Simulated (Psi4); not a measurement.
# HF/aug-pcseg-0 run of P2 (diphosphorus)

Wanted: a structure relaxation of P2 (diphosphorus). The job is set up through a Python script.

Program for the calculation: Psi4 1.11.

4 further runs of the same task are left out: 1 that didn't finish, 3 set aside as unsound or not needed.

**What was measured.**

From Huber and Herzberg, Constants of Diatomic Molecules, for the gas: bond length 1.8934 Å.

The runs below are set against these values where they give the same quantity.

## Step 1: The molecule

P2 has 2 atoms, charge 0, and is taken as a singlet. SMILES: `P#P`. Geometry: the measured bond length. The run starts from this shape.

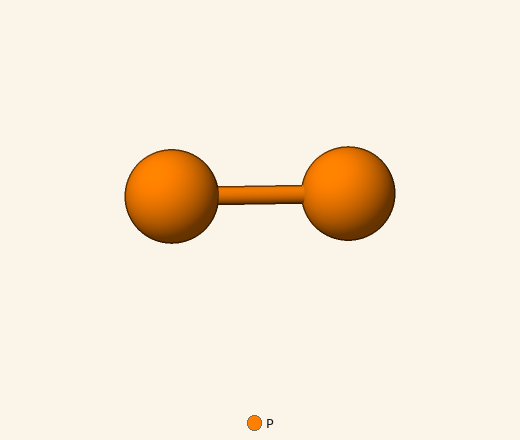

The structure, seen from a chosen angle (phosphorus orange).

## Step 2: A structure relaxation at HF/aug-pcseg-0

File job.py:

```python
import psi4

psi4.set_memory(1600000000)
psi4.set_num_threads(1)
psi4.set_output_file('p2.out', False)

geom = psi4.geometry("""
P      0.000000     0.000000     0.000000
P      0.000000     0.000000     1.893400
no_reorient
no_com
""")

psi4.set_options({
    'basis': 'aug-pcseg-0',
    'reference': 'rhf',
    'scf_type': 'pk',
    'geom_maxiter': 40,
    'g_convergence': 'qchem',
})

result = psi4.optimize('scf')
print(f'total energy {result:.8f} hartree = {result * 27.211386:.5f} eV')
print(geom.to_string(dtype='xyz', units='Angstrom'))
```

Run with:

```sh
$ python job.py
```

p2.out:

```text
Psi4 1.11 release

gradient() will perform analytic gradient computation.

   => Loading Basis Set <=

    Name: AUG-PCSEG-0
    Role: ORBITAL
    Keyword: BASIS

         ---------------------------------------------------------
                                   SCF
                              RHF Reference
                        1 Threads,   1525 MiB Core
         ---------------------------------------------------------

  ==> Geometry <==

    Molecular point group: c2v
    Full point group: C_inf_v

    Geometry (in Angstrom), charge = 0, multiplicity = 1:

       Center              X                  Y                   Z               Mass
    ------------   -----------------  -----------------  -----------------  -----------------
         P            0.000000000000     0.000000000000     0.000000000000    30.973761998420
         P            0.000000000000     0.000000000000     1.893400000000    30.973761998420

  Running in c2v symmetry.

  Rotational constants: A = ************  B =      0.15182  C =      0.15182 [cm^-1]
  Rotational constants: A = ************  B =   4551.33179  C =   4551.33179 [MHz]
  Nuclear repulsion =   62.884162036944126

  Charge       = 0
  Multiplicity = 1
  Electrons    = 30
  Nalpha       = 15
  Nbeta        = 15

  ==> Algorithm <==

  SCF Algorithm Type is PK.
  DIIS enabled.
  MOM disabled.
  Fractional occupation disabled.
  Guess Type is SAD.
  Energy threshold   = 1.00e-08
  Density threshold  = 1.00e-08
  Integral threshold = 1.00e-12

  ==> Primary Basis <==

  Basis Set: AUG-PCSEG-0
    Blend: AUG-PCSEG-0
    Number of shells: 18
    Number of basis functions: 34
    Number of Cartesian functions: 34
    Spherical Harmonics?: true
    Max angular momentum: 1

  ==> Integral Setup <==

  Using in-core PK algorithm.
   Calculation information:
      Number of atoms:                   2
      Number of AO shells:              18
      Number of primitives:             34
      Number of atomic orbitals:        34
      Number of basis functions:        34

      Integral cutoff                 1.00e-12
      Number of threads:                 1

  Performing in-core PK
  Using 354620 doubles for integral storage.
  We computed 14185 shell quartets total.
  Whereas there are 14706 unique shell quartets.

  ==> DiskJK: Disk-Based J/K Matrices <==

    J tasked:                  Yes
    K tasked:                  Yes
    wK tasked:                  No
    Memory [MiB]:             1144
    Schwarz Cutoff:          1E-12

  Minimum eigenvalue in the overlap matrix is 8.4972436093E-04.
  Reciprocal condition number of the overlap matrix is 1.9231001570E-04.
    Using symmetric orthogonalization.

  ==> Pre-Iterations <==

  SCF Guess: Superposition of Atomic Densities via on-the-fly atomic UHF (no occupation information).

   -------------------------
    Irrep   Nso     Nmo
   -------------------------
     A1        18      18
     A2         0       0
     B1         8       8
     B2         8       8
   -------------------------
    Total      34      34
   -------------------------

  ==> Iterations <==

                        Total Energy        Delta E     RMS |[F,P]|

   @RHF iter SAD:  -680.09473281921089   -6.80095e+02   0.00000e+00
   @RHF iter   1:  -680.55663558619824   -4.61903e-01   4.09921e-03 ADIIS/DIIS
   @RHF iter   2:  -680.56176658742777   -5.13100e-03   6.74680e-04 ADIIS/DIIS
   @RHF iter   3:  -680.56203011897423   -2.63532e-04   1.62544e-04 ADIIS/DIIS
   @RHF iter   4:  -680.56205041338137   -2.02944e-05   2.50888e-05 DIIS
   @RHF iter   5:  -680.56205101602291   -6.02642e-07   3.60799e-06 DIIS
   @RHF iter   6:  -680.56205102939145   -1.33685e-08   3.64532e-07 DIIS
   @RHF iter   7:  -680.56205102946728   -7.58291e-11   3.61402e-08 DIIS
   @RHF iter   8:  -680.56205102946842   -1.13687e-12   6.09893e-09 DIIS
  Energy and wave function converged.

  ==> Post-Iterations <==

    Orbital Energies [Eh]
    ---------------------

    Doubly Occupied:

       1A1   -79.947154     2A1   -79.947038     3A1    -7.449753
       4A1    -7.449031     5A1    -5.459009     6A1    -5.456788
       1B1    -5.453451     1B2    -5.453451     2B1    -5.453215
       2B2    -5.453215     7A1    -0.957872     8A1    -0.610740
       9A1    -0.409634     3B2    -0.395344     3B1    -0.395344

    Virtual:

       4B2    -0.005075     4B1    -0.005075    10A1     0.083368
      11A1     0.088104     5B2     0.115604     5B1     0.115604
      12A1     0.126443     6B2     0.162259     6B1     0.162259
      13A1     0.177555    14A1     0.277150    15A1     0.589911
      16A1     0.663044    17A1     0.985598     7B1     1.031088
       7B2     1.031088     8B2     1.052519     8B1     1.052519
      18A1     1.108953

    Final Occupation by Irrep:
             A1    A2    B1    B2
    DOCC [     9,    0,    3,    3 ]
    NA   [     9,    0,    3,    3 ]
    NB   [     9,    0,    3,    3 ]

  @RHF Final Energy:  -680.56205102946842

   => Energetics <=

    Nuclear Repulsion Energy =             62.8841620369441259
    One-Electron Energy =               -1066.3103491967367518
    Two-Electron Energy =                 322.8641361303242547
    Total Energy =                       -680.5620510294684209

Computation Completed

Properties will be evaluated at   0.000000,   0.000000,   0.000000 [a0]

Properties computed using the SCF density matrix

 Multipole Moments:

 ------------------------------------------------------------------------------------
     Multipole            Electronic (a.u.)      Nuclear  (a.u.)        Total (a.u.)
 ------------------------------------------------------------------------------------

[... 1 line left out ...]
 Dipole X            :          0.0000000            0.0000000            0.0000000
[... 1 line left out ...]
 Dipole Z            :        -53.6701117           53.6701117            0.0000000
[... 77 lines left out ...]
	Measures of convergence in internal coordinates in au.
[... 6 lines left out ...]
	  Convergence Criteria     1.00e-06 *    3.00e-04 *             o    1.20e-03 *             o~
[... 113 lines left out ...]
   @RHF iter   0:  -680.53695711681746   -6.80537e+02   5.52639e-03
[... 1 line left out ...]
   @RHF iter   2:  -680.56443860243110   -5.28174e-05   7.49636e-05 DIIS
[... 1 line left out ...]
   @RHF iter   4:  -680.56444138850134   -2.32962e-07   3.97189e-06 DIIS
[... 1 line left out ...]
   @RHF iter   6:  -680.56444140407780   -2.26123e-10   3.22133e-08 DIIS
[... 1 line left out ...]
  Energy and wave function converged.
[... 9 lines left out ...]
  @RHF Final Energy:  -680.56444140407848
[... 4 lines left out ...]
    One-Electron Energy =               -1063.2741640596448178
[... 1 line left out ...]
    Total Energy =                       -680.5644414040784795
[... 15 lines left out ...]
 Dipole Y            :          0.0000000            0.0000000            0.0000000
[... 66 lines left out ...]
	                                 ==> Convergence Check <==
[... 6 lines left out ...]
	   Step    Total Energy     Delta E     Max Force     RMS Force      Max Disp      RMS Disp
[... 61 lines left out ...]
                        Total Energy        Delta E     RMS |[F,P]|
[... 2 lines left out ...]
   @RHF iter   1:  -680.56461899689486   -9.27018e-03   1.14351e-04 ADIIS/DIIS
[... 1 line left out ...]
   @RHF iter   3:  -680.56462515987130   -2.78868e-07   6.16807e-06 DIIS
[... 1 line left out ...]
   @RHF iter   5:  -680.56462518758849   -1.69860e-09   1.54623e-07 DIIS
[... 1 line left out ...]
   @RHF iter   7:  -680.56462518761418    3.41061e-13   1.54025e-09 DIIS
[... 4 lines left out ...]
    Final Occupation by Irrep:
[... 9 lines left out ...]
    Nuclear Repulsion Energy =             60.8919324248784193
[... 1 line left out ...]
    Two-Electron Energy =                 320.8278022921226693
[... 15 lines left out ...]
 Dipole X            :          0.0000000            0.0000000            0.0000000
[... 1 line left out ...]
 Dipole Z            :        -53.6701117           53.6701117            0.0000000
[... 67 lines left out ...]
	Measures of convergence in internal coordinates in au.
[... 6 lines left out ...]
	  Convergence Criteria     1.00e-06 *    3.00e-04 *             o    1.20e-03 *             o
[... 33 lines left out ...]
  Running in c2v symmetry.

  Rotational constants: A = ************  B =      0.14678  C =      0.14678 [cm^-1]
  Rotational constants: A = ************  B =   4400.22745  C =   4400.22745 [MHz]
  Nuclear repulsion =   60.829940023064459

  Charge       = 0
  Multiplicity = 1
  Electrons    = 30
  Nalpha       = 15
  Nbeta        = 15

  ==> DiskJK: Disk-Based J/K Matrices <==

    J tasked:                  Yes
    K tasked:                  Yes
    wK tasked:                  No
    Memory [MiB]:             1144
    Schwarz Cutoff:          1E-12

  Minimum eigenvalue in the overlap matrix is 1.0334715938E-03.
  Reciprocal condition number of the overlap matrix is 2.3614640185E-04.
    Using symmetric orthogonalization.

  ==> Iterations <==

                        Total Energy        Delta E     RMS |[F,P]|

   @RHF iter   0:  -680.56343822859174   -6.80563e+02   2.29420e-04
   @RHF iter   1:  -680.56462802537146   -1.18980e-03   1.45661e-05 DIIS
   @RHF iter   2:  -680.56462812119571   -9.58242e-08   3.17957e-06 DIIS
   @RHF iter   3:  -680.56462812570851   -4.51280e-09   7.85658e-07 DIIS
   @RHF iter   4:  -680.56462812613256   -4.24052e-10   1.68220e-07 DIIS
   @RHF iter   5:  -680.56462812616030   -2.77396e-11   1.96961e-08 DIIS
   @RHF iter   6:  -680.56462812616053   -2.27374e-13   1.39087e-09 DIIS
  Energy and wave function converged.

  ==> Post-Iterations <==

    Orbital Energies [Eh]
    ---------------------

    Doubly Occupied:

       1A1   -79.955646     2A1   -79.955543     3A1    -7.454191
       4A1    -7.453669     5A1    -5.462738     6A1    -5.461290
       1B1    -5.458406     1B2    -5.458406     2B1    -5.458253
       2B2    -5.458253     7A1    -0.939137     8A1    -0.618766
       9A1    -0.408265     3B2    -0.386265     3B1    -0.386265

    Virtual:

       4B2    -0.012578     4B1    -0.012578    10A1     0.082554
      11A1     0.084723     5B1     0.117013     5B2     0.117013
      12A1     0.126874     6B1     0.160542     6B2     0.160542
      13A1     0.177453    14A1     0.256018    15A1     0.598108
      16A1     0.662574    17A1     1.025640     7B2     1.031423
       7B1     1.031423     8B2     1.051416     8B1     1.051416
      18A1     1.077630

    Final Occupation by Irrep:
             A1    A2    B1    B2
    DOCC [     9,    0,    3,    3 ]
    NA   [     9,    0,    3,    3 ]
    NB   [     9,    0,    3,    3 ]

  @RHF Final Energy:  -680.56462812616053

   => Energetics <=

    Nuclear Repulsion Energy =             60.8299400230644594
    One-Electron Energy =               -1062.1589476762960658
    Two-Electron Energy =                 320.7643795270711280
    Total Energy =                       -680.5646281261605282

Computation Completed

Properties will be evaluated at   0.000000,   0.000000,   0.000000 [a0]

Properties computed using the SCF density matrix

 Multipole Moments:

 ------------------------------------------------------------------------------------
     Multipole            Electronic (a.u.)      Nuclear  (a.u.)        Total (a.u.)
 ------------------------------------------------------------------------------------

 L = 1.  Multiply by 2.5417464519 to convert [e a0] to [Debye]
 Dipole X            :          0.0000000            0.0000000            0.0000000
 Dipole Y            :          0.0000000            0.0000000            0.0000000
 Dipole Z            :        -53.6701117           53.6701117           -0.0000000
 Magnitude           :                                                    0.0000000

 ------------------------------------------------------------------------------------

	total time  =          0 seconds =       0.00 minutes

         ------------------------------------------------------------
                                   SCF GRAD
         ------------------------------------------------------------

  ==> Geometry <==

    Molecular point group: c2v
    Full point group: C_inf_v

    Geometry (in Angstrom), charge = 0, multiplicity = 1:

       Center              X                  Y                   Z               Mass
    ------------   -----------------  -----------------  -----------------  -----------------
         P            0.000000000000     0.000000000000    -0.031969980240    30.973761998420
         P            0.000000000000     0.000000000000     1.925369980240    30.973761998420

  Nuclear repulsion =   60.829940023064459

  ==> DirectJKGrad: Integral-Direct SCF Gradients <==

    Gradient:                    1
    J tasked:                  Yes
    K tasked:                  Yes
    wK tasked:                  No
    Integrals threads:           1
    Schwarz Cutoff:          1E-12

  -Total Gradient:
     Atom            X                  Y                   Z
    ------   -----------------  -----------------  -----------------
       1        0.000000000000     0.000000000000     0.000176716313
       2        0.000000000000     0.000000000000    -0.000176716325

	total time  =          0 seconds =       0.00 minutes

    			-----------------------------------------

    			 OPTKING 3.0: for geometry optimizations

    			        with contributions from

    			-----------------------------------------

	                            ===> Fragment 1 <==

	 Z (Atomic Numbers)          Masses                          Geom
	      15.000000            30.973762          0.00000000  0.00000000 -0.06041451
	      15.000000            30.973762          0.00000000  0.00000000  3.63842195

	 - Coordinate -           - BOHR/RAD -       - ANG/DEG -
	 R(1,2)           =         3.698836           1.957340

	        --- Internal Coordinate Step in ANG or DEG, aJ/ANG or AJ/DEG ---
	-------------------------------------------------------------------------------
	           Coordinate      Previous         Force          Change          New
	           ----------      --------        ------          ------        ------
	               R(1,2)       1.95734        0.00146        0.00026       1.95760
	-------------------------------------------------------------------------------

	                                 ==> Convergence Check <==

	Measures of convergence in internal coordinates in au.

	Criteria marked as inactive (o), active & met (*), and active & unmet ( ).

	----------------------------------------------------------------------------------------------
	   Step    Total Energy     Delta E     Max Force     RMS Force      Max Disp      RMS Disp
	----------------------------------------------------------------------------------------------
	  Convergence Criteria     1.00e-06 *    3.00e-04 *             o    1.20e-03 *             o
	----------------------------------------------------------------------------------------------
	     4    -680.56462813   -2.94e-06      1.77e-04 *    1.77e-04 o    4.82e-04 *    4.82e-04 o  ~
	----------------------------------------------------------------------------------------------

Next Geometry in Ang
	Fragment 1 (Ang)

	    P   0.0000000000   0.0000000000  -0.0320975584
	    P   0.0000000000   0.0000000000   1.9254975584

    Final optimized geometry and variables:
    Molecular point group: c2v
    Full point group: C_inf_v

    Geometry (in Angstrom), charge = 0, multiplicity = 1:

    P            0.000000000000     0.000000000000    -0.031969980240
    P            0.000000000000     0.000000000000     1.925369980240

[set-up sections that repeat, and orbital energies of the middle runs, are left out above]
```

The script printed:

```text
Optimizer: Optimization complete!
total energy -680.56462813 hartree = -18519.10679 eV
2
0 1 P2
P                     0.000000000000     0.000000000000    -0.031969980240
P                     0.000000000000     0.000000000000     1.925369980240
```

Wall time 4.8 s (1 thread of Intel Xeon Platinum 8175M at 2.50GHz (Skylake/Cascade Lake), shared host); peak memory 0.21 GiB.

The path in brief:

| step | energy from the first frame kept (eV) | largest force (eV/Å) |
| --- | --- | --- |
| 0 | 0.0000 | 2.2862 |
| 1 | -0.0650 | 0.5757 |
| 2 | -0.0700 | 0.0712 |
| 3 | -0.0701 | 0.0091 |

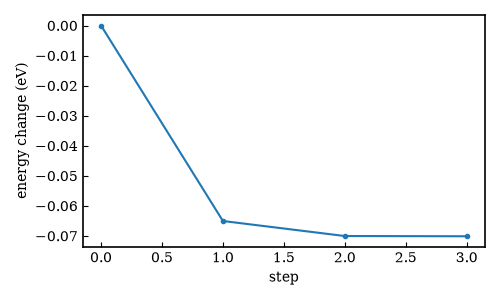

Energy along the run.

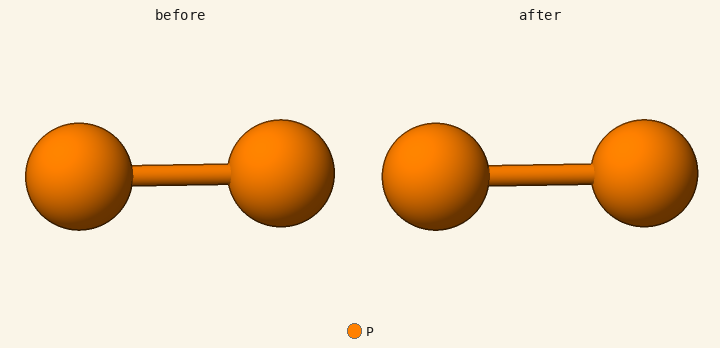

Before and after, at one scale.

After the run. Bond lengths: P1–P2 1.957 Å.

## Step 3: What came out

Level: HF/aug-pcseg-0.

| quantity | value |
| --- | --- |
| total energy at the end | -680.56463 Eh |
| dipole moment | 0.00 D |
| HOMO energy | -10.51 eV |
| LUMO energy | -0.34 eV |
| HOMO–LUMO gap | 10.17 eV |
| bond length | 1.957 Å |

At the final geometry: Bond lengths: P1–P2 1.957 Å. The optimisation took 4 steps and changed the energy by -0.070 eV. Experiment gives 1.893 Å for the bond length (Huber and Herzberg, Constants of Diatomic Molecules), so the computed value is 0.064 Å (3 %) too high.
